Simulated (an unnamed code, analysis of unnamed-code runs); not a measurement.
# AlClO (Pmmn):V_Cl, thermodynamic levels from a 96-atom cell

Wanted: the transition levels of a vacancy in AlClO (Pmmn), from a cell of 96 host atoms with 1 Cl taken out.

Program: the unnamed code. Level of theory: place-levels on PBEsol runs: charge-transition levels and formation energies with image-charge correction and potential alignment at the atomic sites. Results are calculated unless marked as measured.

### Step 1. The structure

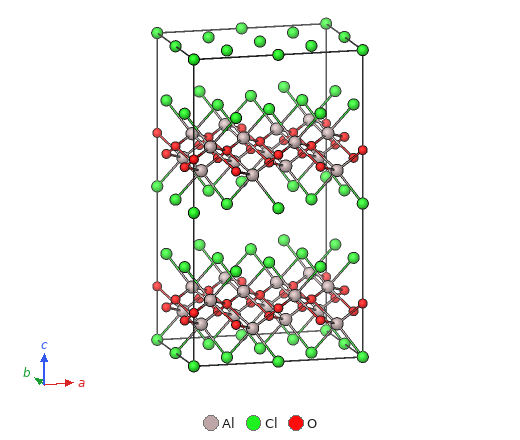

Start, viewed slightly off an axis; aluminium light grey, chlorine green, oxygen red. Bonds to atoms that aren't drawn are left out. Some periodic images of atoms are drawn too.

The cell holds 95 atoms: 32 Al, 31 Cl and 32 O. Cell: a = 9.610 Å, b = 9.610 Å, c = 16.575 Å, α = 90.0°, β = 90.0°, γ = 81.6°. It derives from AlClO (space group Pmmn). Nearest the centre at fractional (0.500, 0.500, 0.349): Al26 at 2.30 Å, Al49 at 2.30 Å, O94 at 2.89 Å, Cl30 at 3.14 Å, Cl54 at 3.14 Å, O57 at 3.20 Å, O80 at 3.20 Å, O34 at 3.20 Å.

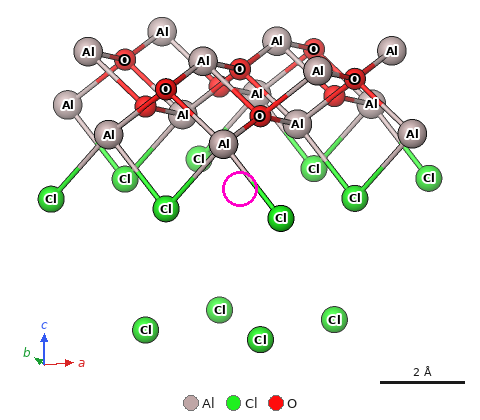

The atoms within 5 Å of the centre. A ring marks the centre wherever it is empty. Bonds to atoms that aren't drawn are left out.

Known beforehand: the electronic dielectric constant, (3.43, 2.94, 3.12), and the static one, (9.45, 5.08, 4.65), computed on the host (DFPT, PBEsol, on the LDA cell), and a cell off the functional's own equilibrium shifts the ionic part.

The cell's shortest repeat is 9.6 Å.

### Step 2. What was run first

A transition level is the Fermi level at which two charge states cost the same, so each charge needs its own total energy, at its own relaxed structure.

Each atom starts 0.08 Å or so off its site in a random direction: a symmetric start keeps its symmetry, and would miss off-centre moves and Jahn–Teller distortions. Forces are taken at the zone centre alone. The cell holds 1 electron fewer than the neutral one, with a uniform background that keeps it neutral on the whole.

The sampling was tested on the host first: at the k-points planned (1x1x1 Gamma-centred) its energy lies 0.003 eV an atom from the dense-mesh value, under the bound of 0.02 eV set for this test; that bounds the host's error, not the defect's.

One state's input; the others differ in charge, spin, start and seed, and in occupations where the table says so.

qp1.relax_smeared/input.yaml

```yaml
crystal:
  lattice:
    - [3.13885122, 3.63786706, 0.0]
    - [-3.13885122, 3.63786706, 0.0]
    - [0.0, 0.0, 8.28747699]
  atoms:
    - { symbol: Al, position: [0.25, 0.75, 0.90070797] }
    - { symbol: Al, position: [0.75, 0.25, 0.90070797] }
    - { symbol: Al, position: [0.25, 0.25, 0.09929203] }
    - { symbol: Al, position: [0.75, 0.75, 0.09929203] }
    - { symbol: Cl, position: [0.0, 0.0, 0.69836152] }
    - { symbol: Cl, position: [0.5, 0.5, 0.69836152] }
    - { symbol: Cl, position: [0.0, 0.5, 0.30163848] }
    - { symbol: Cl, position: [0.5, 0.0, 0.30163848] }
    - { symbol: O, position: [0.0, 0.5, 0.95323127] }
    - { symbol: O, position: [0.5, 0.0, 0.95323127] }
    - { symbol: O, position: [0.0, 0.0, 0.04676873] }
    - { symbol: O, position: [0.5, 0.5, 0.04676873] }
  supercell: [2, 2, 2]
  defects: [{ vacancy: 76 }]
total_charge: 1
basis:
  ecutwfc: 420
  xc_grid: 2
hamiltonian:
  xc: pbesol
kpoints:
  mp_grid: { grid: [1, 1, 1] }
scf:
  occupations: { method: fermi_dirac, width: 0.01 }
  max_iter: 80
output:
  forces: true
  charged_corrections: { epsilon: [3.43, 2.94, 3.12], static_epsilon: [9.45, 5.08, 4.65] }
relax:
  f_tol: 0.01
  max_steps: 80
  random_displacement: { amplitude: 0.08, seed: 7 }
checkpoint:
  write: "../qp1.relax_smeared.run"
  compress: false
  write_wavefunctions: true
  write_every: 100000
```

Started as:

```bash
$ dft run input.yaml --threads 4 --pin off --max-ram 7536MiB --backend cpu --events-out ev --progress --plain --runs-dir out
```

The run of this state that the levels use, under PBEsol:

qp1.point/input.yaml

```yaml
crystal:
  checkpoint: "../qp1.relax_smeared.run"
  host: checkpoint
total_charge: 1
basis:
  ecutwfc: 420
  xc_grid: 2
hamiltonian:
  xc: pbesol
kpoints:
  mp_grid: { grid: [1, 1, 1] }
scf:
  occupations: { method: fermi_dirac, width: 0.01 }
  max_iter: 80
output:
  forces: true
  eigenvalues: true
  charged_corrections:
    epsilon: [3.43, 2.94, 3.12]
    static_epsilon: [9.45, 5.08, 4.65]
    defect_position: [0.5, 0.5, 0.349181]
  eigenstates: { localisation: true }
  populations: true
  band_densities: [{ bands: [v1, v1] }, { bands: [c1, c1] }]
  write_density: true
  write_potential: true
  volumetric_format: npy
  elf: true
checkpoint:
  read: "../qp1.relax_smeared.run"
  write: "../qp1.point.run"
  compress: false
  write_wavefunctions: false
  write_every: 100000
```

Relaxations under PBEsol at the zone centre alone; times on 4 threads of Arm Neoverse V1, shared host:

```csv
charge,moment (μB),occupations,outcome,steps,largest displacement against the far atoms (Å),time
+1,0,fermi-dirac,converged,12,0.21,2.5 min
0,1,fermi-dirac,converged,6,0.12,2.5 min
```

Single points under PBEsol at the zone centre alone; times on 4 threads of Arm Neoverse V1, shared host:

```csv
charge,moment (μB),occupations,outcome,time
+1,0,fermi-dirac,converged,13 s
0,1,fermi-dirac,converged,36 s
```

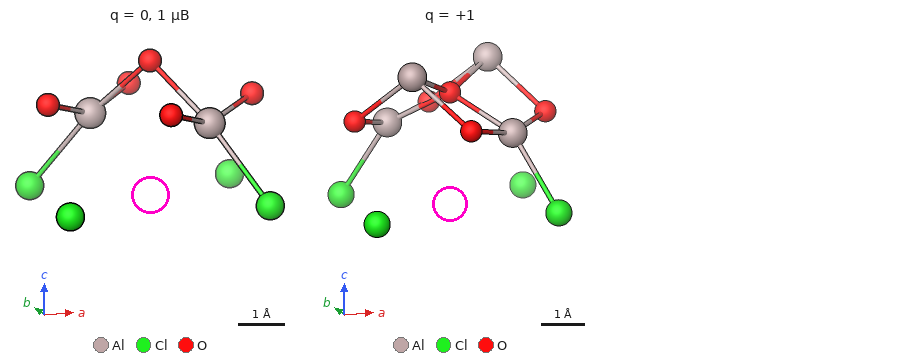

The structures near the centre after relaxation with PBEsol, by charge. A ring marks the centre wherever it is empty. Bonds to atoms that aren't drawn are left out.

Distances (Å) from the ideal centre to the nearest atoms after relaxation with PBEsol:

```csv
charge,moment (μB),1.,2.,3.,4.,5.,6.
0,1,Al 2.27,Al 2.28,O 2.99,Cl 3.01,Cl 3.03,O 3.20
+1,0,Al 2.50,Al 2.51,O 2.68,Cl 2.95,Cl 2.97,O 3.19
```

### Step 3. place-levels, PBEsol

A charged cell interacts with its images and the background, and its potential has another zero than the host's. place-levels removes the first by a point-charge model, screened by the static dielectric constant since the ions have relaxed around the charge, and the second by comparing potentials at atoms far from the defect.

The host is a run of the defect-free crystal in the same cutoffs, grids and k-points, so that basis and sampling errors cancel in part in the differences. Its band edges come from a run of the primitive cell that searches the zone for them. The host is run in a cell of 12 atoms on a matching mesh. Chemical potentials are energies per atom of Cl (Cl2 molecule), run with the same functional and cutoff.

levels.point.yaml

```yaml
host:
  run: host.point.run
  levels_from: { run: edges.point.run }
states: [qp1.point.run, q0_M1.point.run]
geometry_from:
  qp1.point.run: qp1.relax_smeared.run
  q0_M1.point.run: q0_M1.relax_smeared.run
  host.point.run: host.relax.run
chemical_potentials:
  Cl:
    energy: -1060.711994
    dataset: "<sha256 of the dataset>"
epsilon: [3.43, 2.94, 3.12]
static_epsilon: [9.45, 5.08, 4.65]
vertical:
  - { from: qp1.point.run, to: qp1.point_neutral.run }
```

Started as:

```bash
$ dft place-levels levels.point.yaml -- --threads 4 --pin off --max-ram 7536MiB
```

Numbers of over 12 decimals in the logs are rounded to 6 here.

Log:

```text
[... repeated set-up lines and file paths are left out, and long positions are rounded to six places ...]
(+1/0) 3.433 eV above the valence edge, 2.213 eV under the conduction edge
formation energy of charge +1: +0.561 eV with the Fermi level at the valence edge
formation energy of charge 0: +3.994 eV with the Fermi level at the valence edge
vertical +1 to 0: no energy, since no alignment is typed
  the change from vertical[0].from (qp1.point.run) to vertical[0].to (qp1.point_neutral.run): by its potential at epsilon [3.43, 2.94, 3.12] it stands at 0.501 0.499 0.449, with an rms radius of about 2.2 Å (1.6 1.6 0.0 Å across the planes of the cell's [...]
  edges by pbesol of host.levels_from (edges.point.run), its mesh sampled to repeats of 28.25 Å (the valence edge +0.006 eV and the conduction edge +0.000 eV from those of the host's own run), gap 5.646 eV; the host is sampled to repeats of 9.61 Å
  the defect's cells are sampled to repeats of 9.61 Å, like sampling
  charge +1: -67768.6768 eV with its correction of +0.082 eV, at epsilon [9.45, 5.08, 4.65], aligned at sites: -0.1438 eV, mean over 70 atomic sites at or beyond 4.80 Å from the host's site at [0.5000, 0.5000, 0.3491] by the defect at [0.5000, 0.5000, [...]
  charge 0: +0.000 eV for its dipole among its images, +0.000 omitted
  of states[0] (qp1.point.run): its only k-point is the zone centre, where a defect's energies can be off by tenths of an eV or more: see "From the zone centre to a mesh" in the quickstart; [...]
  of states[1] (q0_M1.point.run): its only k-point is the zone centre, where a defect's energies can be off by tenths of an eV or more: see "From the zone centre to a mesh" in the quickstart
  of vertical[0].from (qp1.point.run): its only k-point is the zone centre, where a defect's energies can be off by tenths of an eV or more: see "From the zone centre to a mesh" in the quickstart
  of vertical[0].to (qp1.point_neutral.run): its only k-point is the zone centre, where a defect's energies can be off by tenths of an eV or more: see "From the zone centre to a mesh" in the quickstart
```

Run time: 0.28 s. Hardware: 4 threads of Arm Neoverse V1, shared host.

Levels between the charges placed, in eV above the valence top:

```csv
,gap (eV),(+1/0)
PBEsol,5.65,3.43
```

Corrections by state:

```csv
charge,moment (μB),image terms and alignment (eV),band filling (eV),ε used,"over the lowest of its charge, as the program ranks them, band filling apart (eV)"
+1,0.0,0.082,-,"principal values (4.65, 5.08, 9.45)",0.000
0,1.0,0.000,-,-,0.000
```

The charged structures listed were also run neutral, and place-levels reads from each pair, by the potential or the spins, how wide the charge is by which they differ; that can be the carrier of either run.

```csv
charge,rms radius (Å),spread where it is widest against the cell (Å),wide from (Å),reading
+1,2.2,1.57,1.65,narrow
```

The neutral runs of these pairs need not share the spin of the lowest neutral state, and very wide values only mean spread over the cell.

From the program's caveats on the states, each cut to its opening words:

- charge +1, 0 (1 μB): its only k-point is the zone centre, where a defect's energies can be off by tenths of an eV or more
- charge +1: its alignment with the host at atomic sites is doubtful: the mean over the far sites moves by -0.1477 eV from their farther parts to their nearer, more than [...]
- charge +1: the far atoms show a dipole or second moment of the defect's charge, for which the correction takes or leaves out 0.1 eV: further moments aren't read, and the [...]

Chemical potentials of the elements' reference phases, run alike. Formation energy by charge state (elemental references; gap 5.65 eV):

```csv
charge,at valence top (eV),at conduction bottom (eV),correction included (eV)
+1,0.56,6.21,0.08
0,3.99,3.99,0.00
```

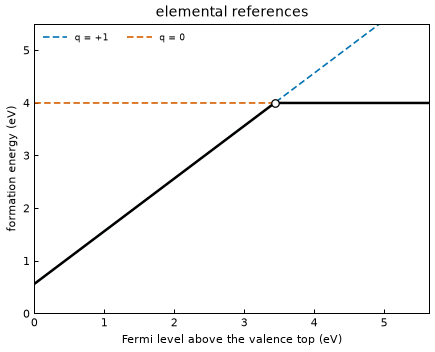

Formation energy against Fermi level; the thick line follows the lowest charge state and circles mark the transition levels.

### Step 4. What came out

| Item | Value |
| --- | --- |
| gap of the host | 5.65 eV (PBEsol) |
| level (plus 1/0) | 3.43 eV above the valence top |
| lowest of the charges placed, just above the valence top (0.02 eV) | +1 |
| lowest of the charges placed, just below the conduction bottom (0.02 eV) | 0 |
| lowest formation energy at mid-gap of the charges run, elemental references | 3.38 eV |

What this shows: Of the charges placed (0 and +1), the lowest changes at 3.43 eV (+1/0) above the valence top, in a gap of 5.65 eV. Charges above +1 and below 0 were not placed, so these runs say nothing of levels that involve them. States placed: +1 at 0 μB; 0 at 1 μB. Other spin states or structures, where not listed, weren't placed. The program doubts the alignment of potentials for at least one state, a sign that the cell is small. What this leaves open: sampling at the zone centre alone can move energies of charged and open-shell states by tenths of an eV or more in cells of this size; PBEsol makes the gap too small and tends to spread out bound carriers; where a gas molecule sets a chemical potential or the host's formation energy, its binding is uncorrected.

[Logs are printed without paths, hosts, clocks, repeated set-up lines and the standing remarks that a program may print on its own settings, such as how far it seeks lower states.]

[Hosts, paths, dates, database ids (printed as entryN), source tags and the programs' standing remarks are cut or masked in the printed files.]

[Where a table of states has a column of steps, it counts the stored structures, which are thinned; the runs took as many ionic steps or more.]

[A defect's name tells the site on which it was built; relaxed atoms can leave that site.]

[For some hosts the program warned that the k-mesh of the response run may be too coarse for force constants and the static dielectric constant; such warnings are not shown here.]
